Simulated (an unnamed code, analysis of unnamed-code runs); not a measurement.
# A hop of O in GeP2O7 (P-1), charge 0, part 3 of 4

Wanted: path and barrier of a jump of O in GeP2O7 (P-1) at charge 0. The case: V_O hop (2.5 Å), in a cell of 40 host atoms with 1 O taken out.

unnamed code; plane-wave PAW DFT, PBEsol; nudged elastic band between two relaxed defect structures.

So far: The starting structure; Relaxation of the start point, charge 0; Relaxation of the end point, charge 0.

### 4. Nudged elastic band, charge 0

5 movable images are laid between the ends on a pair-potential path, which keeps atoms from colliding in the first guess. Each image feels the true force across the path and a spring force along it. The highest image is set to climb to the top of the path.

This step: plane-wave PAW DFT, PBEsol; nudged elastic band between two relaxed defect structures.

File q0.neb/input.yaml:

```yaml
crystal:
  lattice:
    - [2.89999901, 6.53140998, -0.0018195]
    - [-6.46768044, 6.52599553, -0.00755796]
    - [-0.38725102, -0.32745982, 7.77378949]
  atoms:
    - { symbol: Ge, position: [-0.00154352, 0.49909951, 0.497018] }
    - { symbol: Ge, position: [0.50268274, -0.0028105, 0.50862436] }
    - { symbol: Ge, position: [-0.00167305, -0.00098164, 0.00114781] }
    - { symbol: Ge, position: [0.49698503, 0.50981417, -0.00425793] }
    - { symbol: P, position: [0.0724154, 0.18052349, 0.31285671] }
    - { symbol: P, position: [0.5693999, 0.68250537, 0.31274065] }
    - { symbol: P, position: [0.42809244, 0.32183133, 0.68130451] }
    - { symbol: P, position: [0.93330825, 0.81174248, 0.69245428] }
    - { symbol: P, position: [0.16720487, 0.69228619, 0.23622752] }
    - { symbol: P, position: [0.66879669, 0.19153914, 0.23637898] }
    - { symbol: P, position: [0.34700513, 0.78869712, 0.78296034] }
    - { symbol: P, position: [0.82729225, 0.31328933, 0.75857315] }
    - { symbol: O, position: [0.06867033, 0.8667877, 0.19793893] }
    - { symbol: O, position: [0.57231236, 0.36510127, 0.18419123] }
    - { symbol: O, position: [0.91747863, 0.14164957, 0.81210845] }
    - { symbol: O, position: [0.2249988, 0.06776248, 0.4441489] }
    - { symbol: O, position: [0.72273961, 0.56351026, 0.43703332] }
    - { symbol: O, position: [0.27593488, 0.43205058, 0.54945309] }
    - { symbol: O, position: [0.78259663, 0.93002442, 0.56361325] }
    - { symbol: O, position: [0.36310619, 0.66616347, 0.36188455] }
    - { symbol: O, position: [0.86278621, 0.17020989, 0.363415] }
    - { symbol: O, position: [0.14932735, 0.80909727, 0.64769521] }
    - { symbol: O, position: [0.63519073, 0.33465947, 0.62912128] }
    - { symbol: O, position: [0.44948138, 0.15007392, 0.68051482] }
    - { symbol: O, position: [0.94093034, 0.64364626, 0.67378649] }
    - { symbol: O, position: [0.05198484, 0.35141381, 0.32448693] }
    - { symbol: O, position: [0.55279987, 0.85124273, 0.33313898] }
    - { symbol: O, position: [0.48331999, 0.84560828, 0.67348126] }
    - { symbol: O, position: [0.97930914, 0.3527081, 0.65849197] }
    - { symbol: O, position: [0.02251438, 0.64144811, 0.33345112] }
    - { symbol: O, position: [0.52603576, 0.14440697, 0.34138491] }
    - { symbol: O, position: [0.39490873, 0.38080338, 0.86515585] }
    - { symbol: O, position: [0.90305092, 0.85888345, 0.88052723] }
    - { symbol: O, position: [0.09624564, 0.13707824, 0.12359973] }
    - { symbol: O, position: [0.59295424, 0.64603449, 0.12052435] }
    - { symbol: O, position: [0.25554284, 0.9082735, 0.92418515] }
    - { symbol: O, position: [0.74974582, 0.42798063, 0.90414572] }
    - { symbol: O, position: [0.23683395, 0.59733762, 0.07482738] }
    - { symbol: O, position: [0.73913167, 0.08921241, 0.08105066] }
basis:
  ecutwfc: 420
  xc_grid: 2
hamiltonian:
  xc: pbesol
kpoints:
  mp_grid: { grid: [1, 1, 1] }
scf:
  occupations: { method: fixed }
  max_iter: 100
output:
  forces: true
neb:
  images: 5
  f_tol: 0.05
  climbing: true
  initial_path: idpp
  max_iterations: 45
  order_check: false
  final_atoms:
    - { symbol: Ge, position: [0.00050758, 0.50224921, 0.49956406] }
    - { symbol: Ge, position: [0.48806375, 0.00096881, 0.50955376] }
[... 1 atom line left out ...]
    - { symbol: Ge, position: [0.49862749, 0.50988799, -0.00552188] }
[... 1 atom line left out ...]
    - { symbol: P, position: [0.56606693, 0.68168558, 0.31972333] }
[... 4 atom lines left out ...]
    - { symbol: P, position: [0.33802544, 0.83411103, 0.74766201] }
[... 5 atom lines left out ...]
    - { symbol: O, position: [0.72141805, 0.57997242, 0.4558644] }
[... 2 atom lines left out ...]
    - { symbol: O, position: [0.36500412, 0.656371, 0.36798933] }
[... 1 atom line left out ...]
    - { symbol: O, position: [0.13000006, 0.84736586, 0.62757587] }
[... 2 atom lines left out ...]
    - { symbol: O, position: [0.97713281, 0.64010202, 0.67920348] }
[... 2 atom lines left out ...]
    - { symbol: O, position: [0.44409599, 0.6591823, 0.80440688] }
[... 6 atom lines left out ...]
    - { symbol: O, position: [0.60054563, 0.6372508, 0.13205375] }
    - { symbol: O, position: [0.26014979, 0.9310137, 0.90923631] }
    - { symbol: O, position: [0.75586626, 0.41654781, 0.9165203] }
[... 1 atom line left out ...]
    - { symbol: O, position: [0.74446922, 0.08235561, 0.08338022] }
```

On the command line:

```sh
$ dft run input.yaml --threads 4 --pin off --max-ram 7536MiB --backend cpu --events-out ev --progress --plain --runs-dir out
```

Numbers of over 12 decimals in the logs are rounded to 6 here.

The log of the run:

```text
[...]
Warning: neb: disabling space-group detection — the band's intermediate images generally break the endpoint symmetry, so no spatial operation reduces the k-mesh or symmetrises the density, except that a semilocal band can use its path's symmetry ahead of [...]
[...]
parallel-image band execution: 2 concurrent image workers
NEB image 0
Crystal: 39 atoms, lattice volume = 475.514 Å³
Basis set: ecut = 420 eV, 9261 PW (Γ), exchange–correlation on 96×128×108 points (8 copies of the dense FFT grid, shifted against one another)
Bands: 168, of which v1, the nominal top of the filled ones, is band 129 counted from 1 (128 counted from 0)
Symmetry: 1 space group operations
k-points: 1
[...]
SCF iter   1: F=—  HF=-38087.229332 eV  |F-HF|=—  |Δ(HF+E_count)|=         —  Δρ=1.24e-2  dr2=5.46e-1  ethr=1.77e-3  ⟨swp⟩=6.0  Hψ=608  notcnv=0  defer=36
[...]
SCF iter   9: F=-38087.070705 eV  HF=-38087.070705 eV  |F-HF|=5.38e-10  |Δ(HF+E_count)|=   2.95e-7  Δρ=4.62e-6  dr2=9.90e-8  ethr=3.88e-11  ⟨swp⟩=6.0  Hψ=592  notcnv=0
SCF 1 converged in 9 iterations: F = -38087.070705 eV  dr2 = 9.90e-8
[...]
NSCF: frozen V_eff on 1 k-points
NEB image 6
SCF iter   1: F=—  HF=-38087.267802 eV  |F-HF|=—  |Δ(HF+E_count)|=         —  Δρ=1.26e-2  dr2=5.82e-1  ethr=1.77e-3  ⟨swp⟩=6.0  Hψ=612  notcnv=0  defer=36
[...]
SCF iter   9: F=-38087.100435 eV  HF=-38087.100435 eV  |F-HF|=7.08e-9  |Δ(HF+E_count)|=   3.29e-7  Δρ=4.16e-6  dr2=8.47e-8  ethr=3.88e-11  ⟨swp⟩=5.0  Hψ=584  notcnv=0
SCF 2 converged in 9 iterations: F = -38087.100435 eV  dr2 = 8.47e-8
[...]
NEB end point (image 0): max|allowed force component| = 1.482e-2 eV/Å (the criterion of neb.relax_end_points is 1.000e-2)
NEB end point (image 6): max|allowed force component| = 1.887e-2 eV/Å (the criterion of neb.relax_end_points is 1.000e-2)
NEB image 1
SCF iter   1: F=—  HF=-38086.575084 eV  |F-HF|=—  |Δ(HF+E_count)|=         —  Δρ=1.28e-2  dr2=6.21e-1  ethr=1.77e-3  ⟨swp⟩=5.0  Hψ=606  notcnv=0  defer=37
[...]
SCF iter  10: F=-38086.396468 eV  HF=-38086.396468 eV  |F-HF|=1.86e-8  |Δ(HF+E_count)|=   9.11e-8  Δρ=1.76e-6  dr2=1.63e-8  ethr=3.88e-11  ⟨swp⟩=5.0  Hψ=522  notcnv=0
SCF 3 converged in 10 iterations: F = -38086.396468 eV  dr2 = 1.63e-8
NEB image 2
SCF iter   1: F=—  HF=-38085.063165 eV  |F-HF|=—  |Δ(HF+E_count)|=         —  Δρ=1.40e-2  dr2=8.87e-1  ethr=1.77e-3  ⟨swp⟩=6.0  Hψ=613  notcnv=0  defer=37
[...]
SCF iter  10: F=-38084.800101 eV  HF=-38084.800101 eV  |F-HF|=3.82e-8  |Δ(HF+E_count)|=   2.73e-7  Δρ=3.03e-6  dr2=4.83e-8  ethr=3.88e-11  ⟨swp⟩=5.0  Hψ=537  notcnv=0
SCF 4 converged in 10 iterations: F = -38084.800101 eV  dr2 = 4.83e-8
NEB image 3
SCF iter   1: F=—  HF=-38083.922379 eV  |F-HF|=—  |Δ(HF+E_count)|=         —  Δρ=1.56e-2  dr2=1.31e0  ethr=1.77e-3  ⟨swp⟩=6.0  Hψ=613  notcnv=0  defer=37
[...]
SCF iter  11: F=-38083.545525 eV  HF=-38083.545525 eV  |F-HF|=7.63e-9  |Δ(HF+E_count)|=   9.25e-8  Δρ=3.00e-6  dr2=4.09e-8  ethr=3.88e-11  ⟨swp⟩=5.0  Hψ=528  notcnv=0
SCF 5 converged in 11 iterations: F = -38083.545525 eV  dr2 = 4.09e-8
NEB image 4
SCF iter   1: F=—  HF=-38085.333275 eV  |F-HF|=—  |Δ(HF+E_count)|=         —  Δρ=1.37e-2  dr2=8.31e-1  ethr=1.77e-3  ⟨swp⟩=5.0  Hψ=612  notcnv=0  defer=37
[...]
SCF iter  10: F=-38085.089511 eV  HF=-38085.089511 eV  |F-HF|=3.02e-8  |Δ(HF+E_count)|=   1.46e-7  Δρ=2.44e-6  dr2=3.30e-8  ethr=3.88e-11  ⟨swp⟩=5.0  Hψ=518  notcnv=0
SCF 6 converged in 10 iterations: F = -38085.089511 eV  dr2 = 3.30e-8
NEB image 5
SCF iter   1: F=—  HF=-38086.771146 eV  |F-HF|=—  |Δ(HF+E_count)|=         —  Δρ=1.28e-2  dr2=6.08e-1  ethr=1.77e-3  ⟨swp⟩=6.0  Hψ=612  notcnv=0  defer=36
[...]
SCF iter   9: F=-38086.596303 eV  HF=-38086.596303 eV  |F-HF|=4.75e-8  |Δ(HF+E_count)|=   3.00e-7  Δρ=4.23e-6  dr2=9.24e-8  ethr=3.88e-11  ⟨swp⟩=5.0  Hψ=650  notcnv=0
SCF 7 converged in 9 iterations: F = -38086.596303 eV  dr2 = 9.24e-8
NEB iter   1: max|band force component| = 3.660e0 eV/Å  barrier→ = 3.5252 eV  barrier← = 3.5549 eV  Δτ_max = 0.1363 Å  (68 SCF iters)
NEB image 1
[...]
iter 1 solved again at ethr=2.37e-5 eV; its pass at ethr=3.10e-3 eV (dr2=6.11e-2 eV) is discarded
[...]
SCF iter   9: F=-38086.587151 eV  HF=-38086.587151 eV  |F-HF|=1.63e-8  |Δ(HF+E_count)|=   1.70e-8  Δρ=1.47e-6  dr2=1.08e-8  ethr=3.88e-11  ⟨swp⟩=5.0  Hψ=541  notcnv=0
SCF 8 converged in 9 iterations: F = -38086.587151 eV  dr2 = 1.08e-8
NEB image 2
[...]
SCF iter   9: F=-38085.234867 eV  HF=-38085.234867 eV  |F-HF|=2.83e-8  |Δ(HF+E_count)|=   1.54e-7  Δρ=3.21e-6  dr2=4.56e-8  ethr=3.88e-11  ⟨swp⟩=6.0  Hψ=595  notcnv=0
SCF 9 converged in 9 iterations: F = -38085.234867 eV  dr2 = 4.56e-8
NEB image 3
[...]
SCF iter   9: F=-38084.009577 eV  HF=-38084.009577 eV  |F-HF|=3.01e-8  |Δ(HF+E_count)|=   9.55e-8  Δρ=3.11e-6  dr2=4.94e-8  ethr=3.88e-11  ⟨swp⟩=4.0  Hψ=644  notcnv=0
SCF 10 converged in 9 iterations: F = -38084.009577 eV  dr2 = 4.94e-8
NEB image 4
[...]
SCF iter   9: F=-38085.779181 eV  HF=-38085.779181 eV  |F-HF|=2.56e-8  |Δ(HF+E_count)|=   2.68e-7  Δρ=3.20e-6  dr2=5.02e-8  ethr=3.88e-11  ⟨swp⟩=6.0  Hψ=583  notcnv=0
SCF 11 converged in 9 iterations: F = -38085.779181 eV  dr2 = 5.02e-8
NEB image 5
[...]
SCF iter   8: F=-38086.780920 eV  HF=-38086.780920 eV  |F-HF|=5.82e-11  |Δ(HF+E_count)|=   5.34e-7  Δρ=3.76e-6  dr2=6.53e-8  ethr=3.88e-11  ⟨swp⟩=6.0  Hψ=593  notcnv=0
SCF 12 converged in 8 iterations: F = -38086.780920 eV  dr2 = 6.53e-8
NEB iter   2: max|band force component| = 1.836e0 eV/Å  barrier→ = 3.0611 eV  barrier← = 3.0909 eV  Δτ_max = 0.1941 Å  (44 SCF iters)
NEB image 1
[...]
SCF iter   9: F=-38086.735640 eV  HF=-38086.735640 eV  |F-HF|=9.59e-9  |Δ(HF+E_count)|=   3.15e-8  Δρ=1.48e-6  dr2=1.06e-8  ethr=3.88e-11  ⟨swp⟩=5.0  Hψ=511  notcnv=0
SCF 13 converged in 9 iterations: F = -38086.735640 eV  dr2 = 1.06e-8
NEB image 2
[...]
SCF iter   9: F=-38085.271521 eV  HF=-38085.271521 eV  |F-HF|=4.49e-8  |Δ(HF+E_count)|=   1.68e-7  Δρ=2.85e-6  dr2=4.01e-8  ethr=3.88e-11  ⟨swp⟩=4.0  Hψ=608  notcnv=0
SCF 14 converged in 9 iterations: F = -38085.271521 eV  dr2 = 4.01e-8
NEB image 3
[...]
SCF iter  10: F=-38084.497011 eV  HF=-38084.497011 eV  |F-HF|=3.74e-8  |Δ(HF+E_count)|=   2.51e-7  Δρ=3.78e-6  dr2=6.96e-8  ethr=3.88e-11  ⟨swp⟩=6.0  Hψ=554  notcnv=0
[...]
NEB iter   9: max|band force component| = 3.177e-1 eV/Å  barrier→ = 2.7653 eV  barrier← = 2.7951 eV  CI = image 3  Δτ_max = 0.0425 Å  (39 SCF iters)
NEB iter  10: max|band force component| = 2.245e-1 eV/Å  barrier→ = 2.7496 eV  barrier← = 2.7793 eV  CI = image 3  Δτ_max = 0.0212 Å  (38 SCF iters)
NEB iter  11: max|band force component| = 1.994e-1 eV/Å  barrier→ = 2.7429 eV  barrier← = 2.7727 eV  CI = image 3  Δτ_max = 0.0261 Å  (36 SCF iters)
NEB iter  12: max|band force component| = 1.598e-1 eV/Å  barrier→ = 2.7280 eV  barrier← = 2.7577 eV  CI = image 3  Δτ_max = 0.0284 Å  (37 SCF iters)
NEB iter  13: max|band force component| = 1.379e-1 eV/Å  barrier→ = 2.7146 eV  barrier← = 2.7443 eV  CI = image 3  Δτ_max = 0.0302 Å  (39 SCF iters)
NEB iter  14: max|band force component| = 1.189e-1 eV/Å  barrier→ = 2.7047 eV  barrier← = 2.7345 eV  CI = image 3  Δτ_max = 0.0253 Å  (38 SCF iters)
NEB iter  15: max|band force component| = 8.048e-2 eV/Å  barrier→ = 2.6986 eV  barrier← = 2.7284 eV  CI = image 3  Δτ_max = 0.0258 Å  (38 SCF iters)
NEB iter  16: max|band force component| = 6.435e-2 eV/Å  barrier→ = 2.6964 eV  barrier← = 2.7261 eV  CI = image 3  Δτ_max = 0.0139 Å  (38 SCF iters)
NEB iter  17: max|band force component| = 5.344e-2 eV/Å  barrier→ = 2.6947 eV  barrier← = 2.7244 eV  CI = image 3  Δτ_max = 0.0079 Å  (36 SCF iters)
NEB image 1
[...]
SCF iter   6: F=-38086.742661 eV  HF=-38086.742661 eV  |F-HF|=1.47e-8  |Δ(HF+E_count)|=   3.37e-8  Δρ=2.38e-6  dr2=2.58e-8  ethr=3.88e-11  ⟨swp⟩=5.0  Hψ=549  notcnv=0
SCF 88 converged in 6 iterations: F = -38086.742661 eV  dr2 = 2.58e-8
NEB image 2
[...]
SCF iter   6: F=-38085.613980 eV  HF=-38085.613980 eV  |F-HF|=2.61e-8  |Δ(HF+E_count)|=   3.44e-8  Δρ=4.06e-6  dr2=8.00e-8  ethr=3.88e-11  ⟨swp⟩=4.0  Hψ=656  notcnv=0
SCF 89 converged in 6 iterations: F = -38085.613980 eV  dr2 = 8.00e-8
NEB image 3
[...]
SCF iter   7: F=-38084.376861 eV  HF=-38084.376861 eV  |F-HF|=5.24e-9  |Δ(HF+E_count)|=   4.32e-8  Δρ=2.37e-6  dr2=2.86e-8  ethr=3.88e-11  ⟨swp⟩=5.0  Hψ=535  notcnv=0
SCF 90 converged in 7 iterations: F = -38084.376861 eV  dr2 = 2.86e-8
NEB image 4
[...]
SCF iter   6: F=-38085.989725 eV  HF=-38085.989725 eV  |F-HF|=1.34e-8  |Δ(HF+E_count)|=   7.62e-9  Δρ=4.55e-6  dr2=9.58e-8  ethr=3.88e-11  ⟨swp⟩=4.0  Hψ=667  notcnv=0
SCF 91 converged in 6 iterations: F = -38085.989725 eV  dr2 = 9.58e-8
NEB image 5
[...]
SCF iter   6: F=-38086.862093 eV  HF=-38086.862093 eV  |F-HF|=1.55e-8  |Δ(HF+E_count)|=   2.13e-9  Δρ=2.61e-6  dr2=2.82e-8  ethr=3.88e-11  ⟨swp⟩=6.0  Hψ=542  notcnv=0
SCF 92 converged in 6 iterations: F = -38086.862093 eV  dr2 = 2.82e-8
NEB image 1
[...]
NEB image 2
[...]
NEB image 4
[...]
NEB image 5
[...]
NEB image 3
[...]
the band table was solved once a step of the walk had ended and its energy, with any forces and stress, was formed, with the checks that follow a solve (891 applications of the Hamiltonian). They found nothing against the state; [...]
NEB iter  18: max|band force component| = 2.366e-2 eV/Å  barrier→ = 2.6938 eV  barrier← = 2.7236 eV  CI = image 3  Δτ_max = 0.0000 Å  (31 SCF iters)
SCF converged after 7 iterations
Free energy (F): -38084.376861 eV
[...]
Internal energy: -38084.376861 eV  (E = F + TS)
E sigma→0 (E₀):  -38084.376861 eV
Fermi energy:    5.487413 eV
[...]
--- Forces (eV/Å), atoms counted from 1 ---
  atom   1  Ge    -0.00056336     0.00109181     0.00026952
  atom   2  Ge     0.00348125     0.00131074    -0.00809259
  [... 1 atom left out ...]
  atom   4  Ge    -0.00307540     0.01199826    -0.00727298
  [... 6 atoms left out ...]
  atom  11  P      0.00051752     0.00207217    -0.00464102
  [... 5 atoms left out ...]
  atom  17  O     -0.00371839     0.00226333     0.00254168
  [... 2 atoms left out ...]
  atom  20  O     -0.00246794     0.00151500     0.00422070
  [... 1 atom left out ...]
  atom  22  O     -0.00957384    -0.00044597     0.00258114
  [... 5 atoms left out ...]
  atom  28  O     -0.00136037     0.00434333     0.00348509
  [... 6 atoms left out ...]
  atom  35  O     -0.00043564     0.00595277     0.00682823
  atom  36  O     -0.00615181    -0.00163110    -0.00049212
  atom  37  O      0.00679085     0.00153404     0.00199878
  [... 2 atoms left out ...]
  max |Σ_I F_I| component: 1.03e-4 eV/Å
--- Band table (eV) ---
[...]
this run last wrote the band of iteration 18 to <dir>
--- NEB band (7 images, 18 band iterations, 744 SCF iterations) ---
  forward barrier  = 2.693845 eV
  backward barrier = 2.723574 eV
  climbing image's point = of an order that was not read
  energies are F+E_penalty+E_count in eV, relative to image 0
  image     s (Å)  Δ vs image 0  max|band force component| (eV/Å)
      0    0.0000      0.000000                                 —
      1    0.5010      0.328044                          1.725e-2
      2    1.0022      1.456725                          2.066e-2
  *   3    1.5035      2.693845                          2.366e-2
      4    2.1262      1.080981                          1.731e-2
      5    2.7488      0.208613                          1.772e-2
      6    3.3712     -0.029730                                 —
  climbing-image geometry (image 3):
  cell:  # Å, volume = 475.5142 Å³
    - [2.89999901, 6.53140998, -0.0018195]
    - [-6.46768044, 6.52599553, -0.00755796]
    - [-0.38725102, -0.32745982, 7.77378949]
  atoms:
    - { symbol: Ge, position: [-0.001928, 0.500678, 0.493935] }
    - { symbol: Ge, position: [0.496001, -0.009367, 0.516746] }
    - { symbol: Ge, position: [-0.015341, 0.007684, 0.002568] }
    - { symbol: Ge, position: [0.502721, 0.493671, 0.011857] }
    - { symbol: P, position: [0.058518, 0.186125, 0.310253] }
    - { symbol: P, position: [0.572874, 0.681916, 0.307885] }
    - { symbol: P, position: [0.421022, 0.328582, 0.681183] }
    - { symbol: P, position: [0.940106, 0.812498, 0.691120] }
    - { symbol: P, position: [0.165842, 0.697944, 0.234446] }
    - { symbol: P, position: [0.655835, 0.186980, 0.241215] }
    - { symbol: P, position: [0.340729, 0.806713, 0.786805] }
    - { symbol: P, position: [0.826424, 0.310574, 0.758932] }
    - { symbol: O, position: [0.067294, 0.873309, 0.196067] }
    - { symbol: O, position: [0.543975, 0.361137, 0.193282] }
    - { symbol: O, position: [0.920346, 0.135466, 0.803562] }
    - { symbol: O, position: [0.205954, 0.071892, 0.438521] }
    - { symbol: O, position: [0.723002, 0.565282, 0.437370] }
    - { symbol: O, position: [0.275342, 0.431869, 0.539786] }
    - { symbol: O, position: [0.802875, 0.927938, 0.560244] }
    - { symbol: O, position: [0.363084, 0.670400, 0.358597] }
    - { symbol: O, position: [0.847331, 0.178012, 0.360155] }
    - { symbol: O, position: [0.168180, 0.808945, 0.651298] }
    - { symbol: O, position: [0.631992, 0.337484, 0.631836] }
    - { symbol: O, position: [0.437565, 0.160548, 0.696286] }
    - { symbol: O, position: [0.959712, 0.642714, 0.673778] }
    - { symbol: O, position: [0.040987, 0.356646, 0.319984] }
    - { symbol: O, position: [0.560045, 0.848427, 0.318689] }
    - { symbol: O, position: [0.550330, 0.729051, 0.745530] }
    - { symbol: O, position: [0.973601, 0.358258, 0.661978] }
    - { symbol: O, position: [0.022042, 0.645705, 0.330862] }
    - { symbol: O, position: [0.520044, 0.137653, 0.348447] }
    - { symbol: O, position: [0.376686, 0.405887, 0.857100] }
    - { symbol: O, position: [0.915631, 0.856586, 0.880929] }
    - { symbol: O, position: [0.078246, 0.146977, 0.118172] }
    - { symbol: O, position: [0.598447, 0.635144, 0.117262] }
    - { symbol: O, position: [0.262929, 0.918997, 0.928965] }
    - { symbol: O, position: [0.753701, 0.408650, 0.917658] }
    - { symbol: O, position: [0.235610, 0.607532, 0.070585] }
    - { symbol: O, position: [0.725256, 0.092362, 0.079440] }
```

Wall time 79 s (4 threads of AMD EPYC 9R45, shared host); peak memory 1.1 GiB.

The column dr2 measures how far the density is from self-consistency, as an energy; F and HF (Harris–Foulkes) agree once it is small.

Images along the path:

```tsv
image	path (Å)	energy (eV)	O28: x, y, z (Å)
0	0.000	0.0000	-4.328, 8.455, 5.228
1	0.501	0.3280	-4.034, 8.417, 5.367
2	1.002	1.4567	-3.668, 8.272, 5.589
3	1.504	2.6938	-3.408, 8.108, 5.789
4	2.126	1.0810	-3.260, 7.789, 5.998
5	2.749	0.2086	-3.219, 7.318, 6.207
6	3.371	-0.0297	-3.287, 6.939, 6.247
```

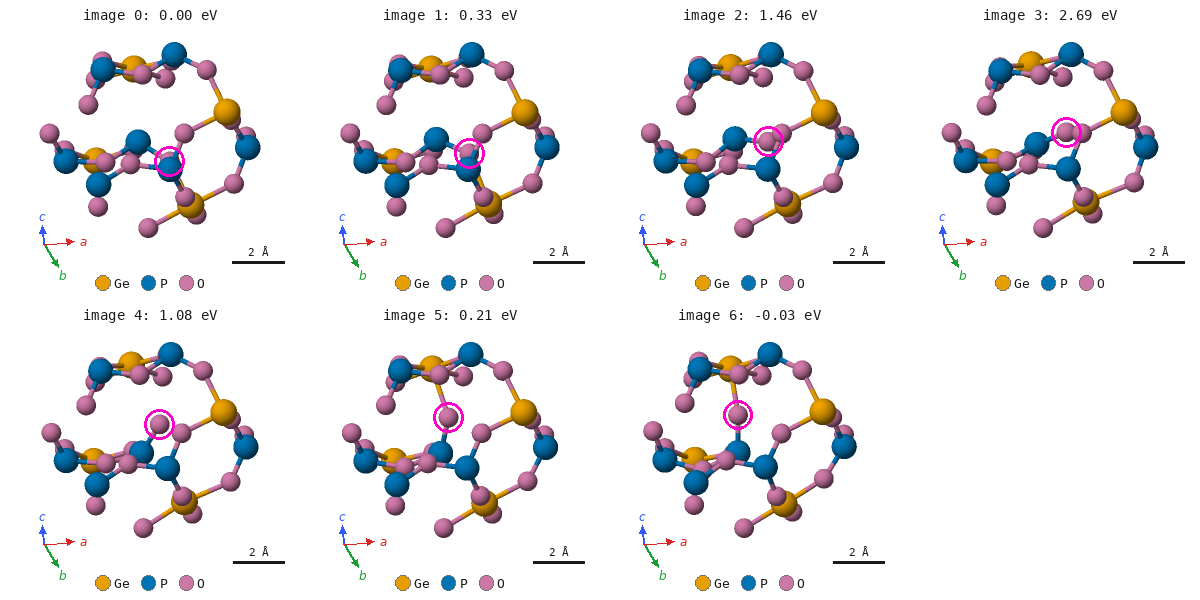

Images along the path; O28 is ringed.

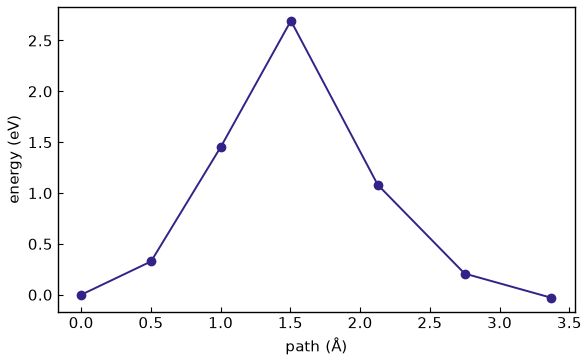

Energy along the path.

Read from the output:

| Item | Value |
| --- | --- |
| free energy | -38084.3769 eV |
| barrier forward | 2.694 eV |
| barrier backward | 2.724 eV |
| end less start | -0.02973 eV |
| hop length | 2.102 Å |

Track of the atom that was set to move:

```tsv
image	x (Å)	y (Å)	z (Å)	nearest neighbour	distance (Å)
0	-4.328	8.455	5.228	P	1.554
1	-4.034	8.417	5.367	P	1.545
2	-3.668	8.272	5.589	P	1.501
3	-3.408	8.108	5.789	P	1.462
4	-3.26	7.789	5.998	P	1.484
5	-3.219	7.318	6.207	P	1.535
6	-3.287	6.939	6.247	P	1.556
```

The band met its tolerance of 0.05 eV/Å after 18 iterations, with image 3 on top (the start counts as 0). O28, which moves farthest between the ends, has 1 P at 1.55 Å nearest at the start and 1 P at 1.46 Å at the top.

(Continued in part 4 of 4.)

[Logs are printed without paths, hosts, clocks, repeated set-up lines and the standing remarks that a program may print on its own settings, such as how far it seeks lower states.]

[Hosts, paths, dates, database ids (printed as entryN), source tags and the programs' standing remarks are cut or masked in the printed files.]
